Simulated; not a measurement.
# Thermal expansion of RbCl

RbCl in the cubic space group Fm3̄m, with a = 6.377 Å. Computed with LDA phonons from the program in the quasi-harmonic approximation.

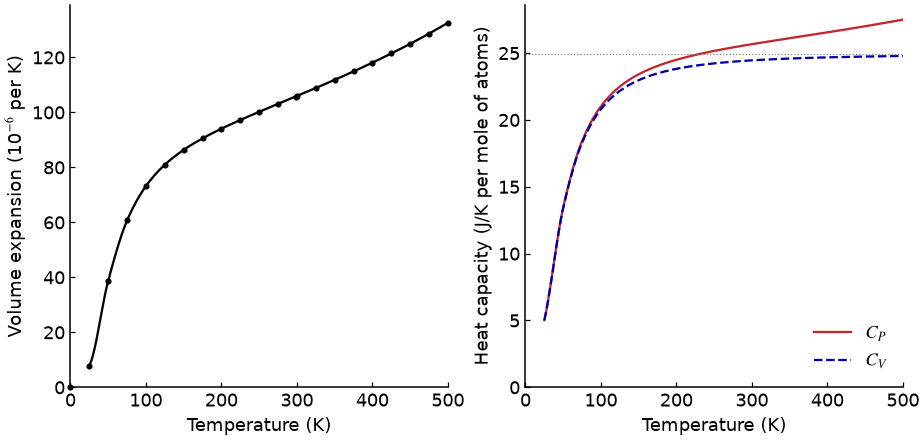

At 300 K the volume grows by 105.9 × 10⁻⁶ per kelvin, which is 35.3 × 10⁻⁶ for a length. At 500 K the heat capacity at constant pressure exceeds that at constant volume by 2.7 J/K per mole of atoms. The quasi-harmonic approximation behind this lets the phonons depend on the volume and on nothing else, which fails near melting.

Cost of the run (DFPT phonons and thermal expansion, LDA, RbCl, 2 atoms, k-mesh 8×8×8, cutoff 487.2 eV, q-mesh 4×4×4): 7.6 min of wall time on 4 threads of Intel Xeon Platinum 8488C (Sapphire Rapids), shared host.
